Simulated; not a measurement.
# Single-point calculation, with input and output: Al₈As₇Se (charge +1)

- system: Al₈As₇Se (defect cell, 16 atoms in the cell, total charge +1)
- method: DFT, PBE, plane waves, PAW, no spin polarisation

The structure derives from a Materials Project entry.

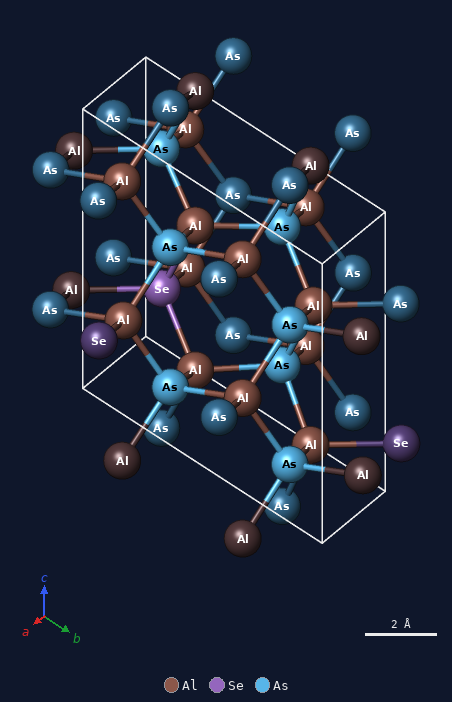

Fig. 1: The structure as given in the input (ball-and-stick view of the cell of the calculation, seen slightly off an axis; neighbours outside the cell are drawn fainter).

**Input**
```yaml
crystal:
  lattice:
    - [0.0, 0.0, 6.6411715163]
    - [8.0833077195, 0.0, 0.0]
    - [-4.0416538597, 7.0003498317, 0.0]
  atoms:
    - { symbol: Al, position: [-0.012131271, 0.1666666667, 0.3333333333] }
    - { symbol: Al, position: [-0.0010473688, 0.1644766718, 0.8322383359] }
    - { symbol: Al, position: [-0.0010473688, 0.6677616641, 0.3355233282] }
    - { symbol: Al, position: [-0.0010473688, 0.6677616641, 0.8322383359] }
    - { symbol: Al, position: [0.5052100178, 0.3393860023, 0.1606139977] }
    - { symbol: Al, position: [0.5052100178, 0.3393860023, 0.6787720046] }
    - { symbol: Al, position: [0.5052100178, 0.8212279954, 0.1606139977] }
    - { symbol: Al, position: [0.5054613362, 0.8333333333, 0.6666666667] }
    - { symbol: Se, position: [0.3750227585, 0.1666666667, 0.3333333333] }
    - { symbol: As, position: [0.3730553617, 0.1636047163, 0.8318023581] }
    - { symbol: As, position: [0.3730553617, 0.6681976419, 0.3363952837] }
    - { symbol: As, position: [0.3730553617, 0.6681976419, 0.8318023581] }
    - { symbol: As, position: [0.8771982649, 0.3337186305, 0.1662813695] }
    - { symbol: As, position: [0.8771982649, 0.3337186305, 0.6674372611] }
    - { symbol: As, position: [0.8771982649, 0.8325627389, 0.1662813695] }
    - { symbol: As, position: [0.8763983501, 0.8333333333, 0.6666666667] }
  host:
    lattice:
      - [4.0416538597, 0.0, 0.0]
      - [-2.0208269299, 3.5001749158, 0.0]
      - [0.0, 0.0, 6.6411715163]
    atoms:
      - { symbol: Al, position: [0.3333333333, 0.6666666667, 0.0006951204] }
      - { symbol: Al, position: [0.6666666667, 0.3333333333, 0.5006951204] }
      - { symbol: As, position: [0.3333333333, 0.6666666667, 0.3753048796] }
      - { symbol: As, position: [0.6666666667, 0.3333333333, 0.8753048796] }
total_charge: 1
basis:
  ecutwfc: "350 eV"
  xc_grid: 2
kpoints:
  mp_grid: { grid: [3, 3, 3], shift: [0.0, 0.0, 0.0] }
hamiltonian:
  xc: pbe
scf:
  occupations: { method: gaussian, width: 0.01 }
output:
  forces: true
  eigenvalues: true
```

Machine: 4 threads of Arm Neoverse V1, 24 GiB of memory available, shared host.

Run as:
```bash
dft run input.yaml --threads 4 --pin off --max-ram 10240MiB --backend cpu --events-out ev --progress --plain --runs-dir out
```

**What the program printed**
```
Warning: basis.ecutwfc = 350 eV is below the records' recommended 420 eV, and the density's cutoff is lower with it unless basis.ecutrho_ratio is high enough to keep the records' density cutoff: compare with a run at a higher cutoff
Engine: dft, aarch64-unknown-linux-gnu
Pseudopotentials: kind: paw
Pseudopotential: Al, paw, valence charge 3, recommended cutoff 420 eV (normal), Al.paw
Pseudopotential: Se, paw, valence charge 16, recommended cutoff 420 eV (normal), Se.paw
Pseudopotential: As, paw, valence charge 15, recommended cutoff 420 eV (normal), As.paw
Functional definition: PBE
  parameter kappa = 0.804
  parameter beta = 0.06672455060314922
  exchange = pbe_x(kappa = kappa, mu = beta*pi^2/3)
  correlation = pbe_c(beta = beta)
Crystal: 16 atoms, lattice volume = 375.797 Å³
Basis set: ecut = 350 eV, 5577 PW (Γ), exchange–correlation on 90×100×100 points (8 copies of the dense FFT grid, shifted against one another)
Bands: 88, of which v1, the nominal top of the filled ones, is band 72 counted from 1 (71 counted from 0)
Symmetry: 6 space group operations
Space group: P3m1 (ITA 156), of the structure as read, at distance tolerance 7.2e-5 Å
k-points: 7 of 27 (time reversal used)
Non-local potential: Al, projectors of the file, l = 0: 2, l = 1: 2, l = 2: 1
Non-local potential: Se, projectors of the file, l = 0: 2, l = 1: 2, l = 2: 3, l = 3: 1
Non-local potential: As, projectors of the file, l = 0: 2, l = 1: 2, l = 2: 3, l = 3: 1
PAW form: soft (Blöchl's): semilocal exchange-correlation on the pseudo side does not see the compensation charge
PAW one-centre angular grid: Al, 110 points (default); XC on 64 Gauss nodes
PAW one-centre angular grid: Se, 590 points (default); XC on 64 Gauss nodes
PAW one-centre angular grid: As, 590 points (default); XC on 64 Gauss nodes
Initial density: superposition of atomic densities (neutral atoms scaled as one to the charged cell's electrons: chi_scale 0, normalization atom), corrected by the library's trained network
Initial wavefunctions: pseudopotential atomic-orbital guess
Functional: x = pbe(κ = 0.804, μ = 0.2195149727645171), c = pbe(β = 0.06672455060314922)
SCF iter   1: F=—  HF=-43777.340776 eV  |F-HF|=—  |Δ(HF+E_count)|=         —  Δρ=1.44e-2  dr2=1.06e0  ethr=1.77e-3  ⟨swp⟩=6.6  Hψ=2464  notcnv=0  defer=7
preconditioner: auto → Resta (q_TF=auto, 2.325 Å⁻¹)  ε∞=4.3  [insulator: Δε(μ)=1.536 eV  Ē_g=8.461 eV  σ=0.010 eV  W_gap=1.00  n_scr=70 (ndim 8)  ℏωp=15.3 eV  f_vac=0.018  D(μ)=0.00/eV (n_scr^D=0)  ε∞_Penn≈4.3]
SCF iter   2: F=—  HF=-43776.956681 eV  |F-HF|=—  |Δ(HF+E_count)|=   3.84e-1  Δρ=6.92e-3  dr2=1.82e-1  ethr=7.33e-4  ⟨swp⟩=3.0  Hψ=1228  notcnv=0  defer=67
SCF iter   3: F=—  HF=-43776.854023 eV  |F-HF|=—  |Δ(HF+E_count)|=   1.03e-1  Δρ=2.41e-3  dr2=1.69e-2  ethr=1.27e-4  ⟨swp⟩=3.0  Hψ=1090  notcnv=0  defer=32
automatic band count: iteration 3 solves 83 bands in place of 88: the levels show a gap, and the empty bands left out lie too high to hold charge; the band table lists the bands solved (type scf.n_extra_bands for more)
SCF iter   4: F=—  HF=-43776.845688 eV  |F-HF|=—  |Δ(HF+E_count)|=   8.33e-3  Δρ=5.64e-4  dr2=9.51e-4  ethr=1.17e-5  ⟨swp⟩=2.4  Hψ=1079  notcnv=0  defer=32
SCF iter   5: F=—  HF=-43776.845858 eV  |F-HF|=—  |Δ(HF+E_count)|=   1.70e-4  Δρ=9.72e-5  dr2=6.94e-5  ethr=6.60e-7  ⟨swp⟩=3.0  Hψ=1098  notcnv=0  defer=32
SCF iter   6: F=—  HF=-43776.845326 eV  |F-HF|=—  |Δ(HF+E_count)|=   5.32e-4  Δρ=4.92e-5  dr2=1.71e-5  ethr=4.82e-8  ⟨swp⟩=2.0  Hψ=1066  notcnv=0  defer=32
SCF iter   7: F=—  HF=-43776.845351 eV  |F-HF|=—  |Δ(HF+E_count)|=   2.51e-5  Δρ=1.10e-5  dr2=7.74e-7  ethr=1.19e-8  ⟨swp⟩=2.0  Hψ=1059  notcnv=0  defer=32
SCF iter   8: F=-43776.845352 eV  HF=-43776.845352 eV  |F-HF|=5.42e-8  |Δ(HF+E_count)|=   1.04e-6  Δρ=2.98e-6  dr2=5.44e-8  ethr=6.94e-11  ⟨swp⟩=10.6  Hψ=2651  notcnv=0
SCF 1 converged in 8 iterations: F = -43776.845352 eV  dr2 = 5.44e-8
  greatest PAW one-centre occupation: 1.000 electrons in one spin orbital (limit 2), on the Se atom at site 8 (counted from 0), in its partial waves of l = 2
```

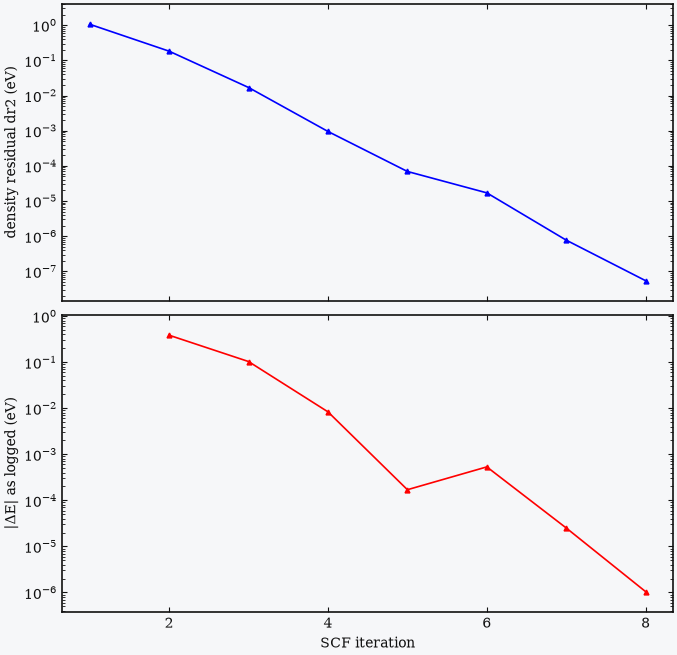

Fig. 2: Convergence of the self-consistent field: density residual dr2 and size of the energy change against the SCF iteration. The residual falls at every step.

```
SCF converged after 8 iterations
Free energy (F): -43776.845352 eV
Harris-Foulkes:  -43776.845352 eV  (|F-HF|=5.42e-8)
Internal energy: -43776.845352 eV  (E = F + TS)
E sigma→0 (E₀):  -43776.845352 eV
Fermi energy:    6.689358 eV
--- Per-component energies (eV) ---
  E_band       = -2317.234821
  E_kinetic    = 1011.145554
  E_local      = -17793.181321  (includes V_loc(G=0)·N_el)
  E_nonlocal   = -5205.875483
  E_hartree    = 9367.844465
  E_xc         = -965.443037
  E_vxc        = -870.427008  (∫ρ·V_xc dr)
  E_paw        = -18500.913247  (= ΣΔE_a)
  E_vpaw       = 1805.418417  (= ΣTr[D̂ρ^β])
  E_aug_tail   = 0.001003  (compensation charges beyond the density's cutoff)
  E_ewald      = -11690.423287
  E_smearing   = -0.000000  (= −TS)
  E_closure    = 0.000000  (closes the sum)
  E_deformation_potential = 12.477361  (in the stress; not in F)
  Σ components = -43776.845352   (vs F -43776.845352, Δ=0.00e0)
--- Forces (eV/Å), atoms counted from 1 ---
  atom   1  Al     0.00000000     0.00000000    -0.01070092
  atom   2  Al    -0.00225919    -0.00130434     0.00234767
  atom   3  Al     0.00000000     0.00260869     0.00234767
  atom   4  Al     0.00225919    -0.00130434     0.00234767
  atom   5  Al     0.00099401    -0.00057389    -0.00347883
  atom   6  Al     0.00000000     0.00114779    -0.00347883
  atom   7  Al    -0.00099401    -0.00057389    -0.00347883
  atom   8  Al    -0.00000000     0.00000000    -0.00360636
  atom   9  Se     0.00000000    -0.00000000     0.00123132
  atom  10  As     0.00059719     0.00034479    -0.00000660
  atom  11  As    -0.00000000    -0.00068958    -0.00000660
  atom  12  As    -0.00059719     0.00034479    -0.00000660
  atom  13  As     0.00012399    -0.00007158     0.00572393
  atom  14  As     0.00000000     0.00014317     0.00572393
  atom  15  As    -0.00012399    -0.00007158     0.00572393
  atom  16  As    -0.00000000     0.00000000    -0.00079556
  max |Σ_I F_I| component: 1.13e-4 eV/Å
--- Band table (eV; the first three rows and the last of 7) ---
  k-point 0: bands = ["-41.7351", "-41.7336", "-41.7336", "-41.7302", "-41.7302", "-28.3307", "-28.3307", "-28.3301", "-28.3299", "-28.3293", "-28.3293", "-28.3263", "-28.3261", "-28.3260", "-28.3260", "-28.3257", "-28.3257", "-28.3182", "-28.3173", "-28.3173", "-28.3158", "-28.3158", "-28.3154", "-28.3134", "-28.3134", "-28.3127", "-28.3119", "-28.3115", "-28.3115", "-28.3113", "-28.3113", "-28.3104", "-28.3084", "-28.3079", "-28.3079", "-28.1718", "-28.1689", "-28.1689", "-28.1594", "-28.1594", "-7.2971", "-5.3649", "-4.3307", "-4.3307", "-4.3180", "-3.9185", "-3.7873", "-3.7873", "0.4259", "0.5722", "0.5722", "0.7331", "1.4226", "1.4226", "1.4331", "2.2572", "2.6582", "2.6582", "3.6034", "3.6034", "3.8265", "3.9969", "4.1514", "4.1514", "4.8157", "4.8157", "5.1844", "5.1844", "5.2797", "5.8329", "6.0062", "6.0062", "7.3724", "7.8139", "7.9338", "7.9338", "7.9365", "8.9362", "9.1096", "9.1096", "9.5797", "9.8910", "9.8910"]
  k-point 1: bands = ["-41.7351", "-41.7336", "-41.7336", "-41.7302", "-41.7302", "-28.3307", "-28.3305", "-28.3301", "-28.3299", "-28.3295", "-28.3293", "-28.3262", "-28.3261", "-28.3260", "-28.3260", "-28.3258", "-28.3257", "-28.3180", "-28.3175", "-28.3173", "-28.3158", "-28.3157", "-28.3155", "-28.3134", "-28.3132", "-28.3129", "-28.3119", "-28.3116", "-28.3115", "-28.3113", "-28.3111", "-28.3106", "-28.3082", "-28.3080", "-28.3079", "-28.1718", "-28.1689", "-28.1689", "-28.1594", "-28.1594", "-7.2814", "-5.2234", "-4.6850", "-4.3675", "-4.2389", "-3.9606", "-3.7769", "-3.7607", "0.5848", "0.7797", "0.8144", "0.9932", "1.6146", "1.6333", "2.0276", "2.3545", "2.6125", "2.6611", "2.9226", "3.1704", "3.5578", "3.9130", "4.0064", "4.1453", "4.3184", "4.4292", "4.4713", "4.6724", "4.7934", "5.2712", "5.6144", "5.7964", "8.0910", "8.5260", "8.8751", "8.9124", "9.0769", "9.2678", "9.4736", "9.5310", "10.0005", "10.1765", "10.3544"]
  k-point 2: bands = ["-41.7351", "-41.7336", "-41.7336", "-41.7302", "-41.7302", "-28.3307", "-28.3304", "-28.3302", "-28.3297", "-28.3297", "-28.3293", "-28.3261", "-28.3261", "-28.3260", "-28.3260", "-28.3259", "-28.3257", "-28.3179", "-28.3176", "-28.3173", "-28.3158", "-28.3157", "-28.3156", "-28.3134", "-28.3131", "-28.3131", "-28.3117", "-28.3117", "-28.3115", "-28.3113", "-28.3109", "-28.3108", "-28.3081", "-28.3081", "-28.3079", "-28.1718", "-28.1689", "-28.1689", "-28.1594", "-28.1594", "-7.2736", "-4.9936", "-4.9520", "-4.5606", "-3.9231", "-3.9180", "-3.9084", "-3.8447", "0.7014", "0.9360", "0.9806", "1.1996", "1.3460", "1.9157", "2.5380", "2.5422", "2.5700", "2.7958", "2.8750", "2.8826", "3.3236", "3.5350", "3.5897", "3.7964", "3.9194", "3.9732", "4.7552", "4.7632", "5.0746", "5.1621", "5.2170", "5.2905", "8.3838", "9.2336", "9.3775", "9.5887", "9.6251", "9.7935", "9.9134", "9.9363", "10.0219", "10.0625", "10.2534"]
  k-point 6: bands = ["-41.7352", "-41.7336", "-41.7336", "-41.7302", "-41.7302", "-28.3307", "-28.3304", "-28.3302", "-28.3297", "-28.3297", "-28.3293", "-28.3262", "-28.3262", "-28.3261", "-28.3259", "-28.3258", "-28.3257", "-28.3179", "-28.3176", "-28.3173", "-28.3158", "-28.3156", "-28.3155", "-28.3134", "-28.3131", "-28.3131", "-28.3117", "-28.3117", "-28.3115", "-28.3113", "-28.3109", "-28.3108", "-28.3081", "-28.3081", "-28.3079", "-28.1719", "-28.1689", "-28.1689", "-28.1594", "-28.1594", "-7.2532", "-4.7722", "-4.7322", "-4.5498", "-4.2414", "-4.2004", "-4.0103", "-3.8754", "0.7370", "0.8524", "1.1778", "1.2292", "1.4739", "2.0532", "2.0616", "2.2590", "2.4137", "3.0989", "3.2164", "3.3136", "3.4334", "3.7141", "4.0298", "4.0382", "4.2684", "4.4011", "4.5647", "4.6149", "4.7386", "4.8699", "4.9897", "5.0960", "8.6617", "8.8531", "9.0329", "9.2293", "9.3526", "9.3945", "9.7154", "9.7670", "9.8840", "10.2789", "10.5035"]
```

**Key numbers**

- outcome: converged
- electrons treated: 144
- free energy: −43776.8454 eV
- Fermi energy: 6.689 eV
- gap on the k-point mesh: 1.37 eV
- largest force (length of the vector): 0.011 eV/Å
- wall time: 5.9 s (CPU time 22 s)
- peak memory: 0.81 GiB

**Remarks**

Settings chosen away from the usual ones: basis.ecutwfc set to 350 eV (from 420). These settings are looser than, or depart from, a standard set-up, so the numbers are not reference values for this system. The program warns: the cutoff is below the recommended one.
